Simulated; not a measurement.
# Squeezing and shearing SiH13C6BrN2 (P2_1/c) (92 atoms): runs compared

Aim: relax SiH13C6BrN2 (P2_1/c) (92 atoms), then change its volume and shape to read moduli from the stress.

Computed with an electronic-structure code: Kohn-Sham DFT, PBEsol, PAW (set soft_2), plane waves.

**1. The cell as built**

The cell holds 92 atoms: 4 Si, 52 H, 24 C, 4 Br and 8 N. Its edges and angles: a = 10.895 Å, b = 7.748 Å, c = 13.263 Å, α = 90.0°, β = 114.3°, γ = 90.0°. It derives from SiH13C6BrN2 (P2_1/c), repeated 1×1×1. SiH13C6BrN2, space group P2_1/c, structure from the Crystallography Open Database, 1 x 1 x 1 conventional cells; positions as listed; bonds to H set to neutron lengths (C-H 1.089, N-H 1.015, O-H 0.983, B-H 1.19 Å) where the listed ones are shorter.

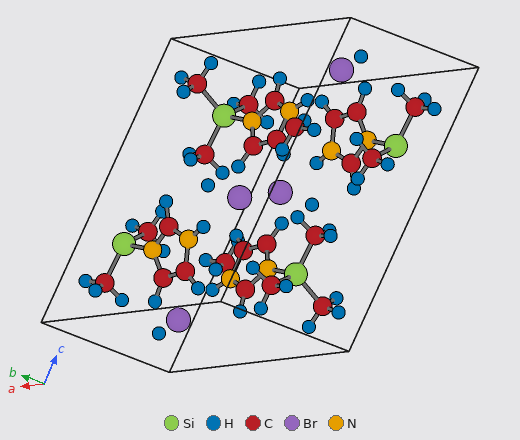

The cell as built. Bonds to atoms that aren't drawn are left out. Some periodic images of atoms are drawn too.

What the set-up can't give: The Brillouin zone is sampled at Γ only.

**2. The reference run**

The reference is a single point at the end of the relaxation.

Every strained cell starts from the geometry of this run, and its atoms are relaxed with the cell held.

Its input, with most atom lines left out:

```yaml
crystal:
  lattice:
    - [10.64068, 0.0, 0.23598]
    - [0.0, 9.09707, 0.0]
    - [-5.0654, 0.0, 11.34156]
  atoms:
    - { symbol: Si, position: [0.16477, 0.37686, 0.22737] }
    - { symbol: Si, position: [0.83523, 0.87686, 0.27263] }
    - { symbol: Si, position: [0.83523, 0.62314, 0.77263] }
    - { symbol: Si, position: [0.16477, 0.12314, 0.72737] }
    - { symbol: H, position: [0.35788, 0.45998, 0.09953] }
    - { symbol: H, position: [0.64212, 0.95998, 0.40047] }
    - { symbol: H, position: [0.64212, 0.54002, 0.90047] }
    [... atom lines 8 to 92 left out ...]
kpoints:
  mp_grid: { grid: [1, 1, 1] }
hamiltonian:
  xc: pbesol
scf:
  occupations: { method: fixed }
output:
  forces: true
  stress: true
  populations: true
  dos:
    method: { smearing: { sigma: 0.1 } }
    de: 0.1
    projected: { site_lists: { Br: [Br], C: [C], H: [H], "N": ["N"], Si: [Si] } }
  eigenvalues: true
  write_density: true
  write_potential: true
  volumetric_format: npy
  elf: true
```

| Item | Value |
| --- | --- |
| free energy per atom | -252.3305 eV/atom |
| r.m.s. force component | 0.00294 eV/Å |
| pressure | 0.009956 GPa |

Filled and empty levels are parted by 3.95 eV at Γ alone; the mesh holds the band edges only if they fold onto it, so the gap at this level can be narrower or closed, while semilocal functionals tend to narrow gaps against experiment.

**3. The runs**

Each row is one run, on 4 threads of Arm Neoverse V1, shared host. The free energy is the program's total, comparable only between runs with the same functional, potentials and atoms.

```tsv
run	atoms	outcome	ionic steps, all passes	free energy (eV)	time	host memory (GiB)
Single point at the start	92	converged	-	-23213.150	5.4 s	0.98
Cell and atoms relaxed	92	converged	24	-23214.410	1.9 min	1.1
Single point at the relaxed geometry	92	converged	-	-23214.410	9.7 s	1.1
Volume -3 %	92	converged	4	-23214.386	28 s	1.1
Volume +3 %	92	converged	4	-23214.393	29 s	1.1
Volume -6 %	92	converged	5	-23214.327	34 s	1.1
Volume +6 %	92	converged	4	-23214.359	30 s	1.2
Volume -10 %	92	converged	8	-23214.188	51 s	1.0
Stretched by 1 % along x	92	converged	4	-23214.403	27 s	1.1
Compressed by 1 % along x	92	converged	4	-23214.401	27 s	1.1
Sheared by 2 % in xy	92	converged	3	-23214.403	20 s	1.1
```

In some runs the program notes that the exchange-correlation potential is rough where the density is thin and the SCF threshold is loose for the stress.

**4. Pressure against volume**

Atoms are relaxed at each volume, in the scaled cell.

```tsv
volume change (%)	volume (Å³/atom)	energy change (meV/atom)	pressure (GPa)	largest move on relaxing (Å)	bonds	gap (eV)
-10	10.846	2.41	0.73	0.37	88	4.02
-6	11.328	0.90	0.41	0.15	88	4.00
-3	11.690	0.26	0.15	0.07	88	3.97
+0	12.051	0.00	0.01	-	88	3.95
+3	12.413	0.18	-0.09	0.07	88	3.93
+6	12.774	0.56	-0.16	0.14	88	3.90
```

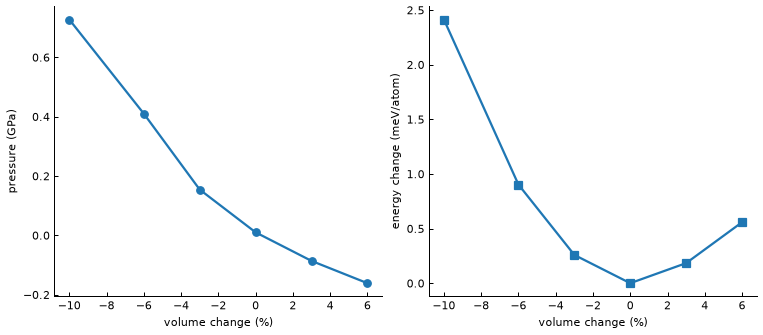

Pressure and energy against volume.

**5. Uniaxial strain and shear**

Stress (GPa, compression positive) less that of the relaxed cell, atoms relaxed:

```tsv
strain	xx	yy	zz	xy	energy change (meV/atom)
stretched by 1 % along x	-0.114	-0.010	-0.015	0.000	0.08
compressed by 1 % along x	0.140	0.035	0.008	0.000	0.10
sheared by 2 % in xy	0.009	0.011	-0.007	-0.066	0.08
```

**6. Findings**

The bulk modulus, from the slope of pressure against ln V over the three points nearest the relaxed volume, is 4.01 GPa; between neighbouring points the slope runs 7.3, 8.1, 4.7, 3.3 and 2.6 GPa from the smallest volume up, without a steady fall, so no pressure derivative is given. The curvature of the energy over the same three points gives 6.53 GPa instead, so stress and energy disagree and the modulus is uncertain by that much. The gap goes from 4.02 eV at the smallest volume to 3.90 eV at the largest, -0.7 eV per unit of ln V by a straight line, on the run's k-points. In the Cartesian axes of the cell, finite differences give C11 = 12.7, C12 = 2.25, C13 = 1.19 and C66 = 3.28 GPa (the shear of 2 % is the engineering strain, εxy = 0.01).

Caveats: Strains are finite and relaxations stop at the force tolerance of the input, which can leave moduli too stiff; they are those of a static cell at zero temperature. Volumes are changed with the cell's shape held, so in an anisotropic solid the modulus lies over the one under free hydrostatic load. The program notes that the SCF threshold of the relaxations is loose for the stress. The reference functional has no dispersion term, which matters for the binding between molecules or layers. The cell edges changed by -2, +17 and -6 % with the Γ point alone; in so small a cell a change of shape can follow the discrete levels, so shape, energy gain and any gap at the end may be artefacts of the sampling.

The DFT runs together took 6.3 min of wall time.

[Logs are printed without paths, hosts, clocks, repeated set-up lines and the standing remarks that a program may print on its own settings, such as how far it seeks lower states.]

[Hosts, paths, dates, database ids (printed as entryN), source tags and the programs' standing remarks are cut or masked in the printed files.]
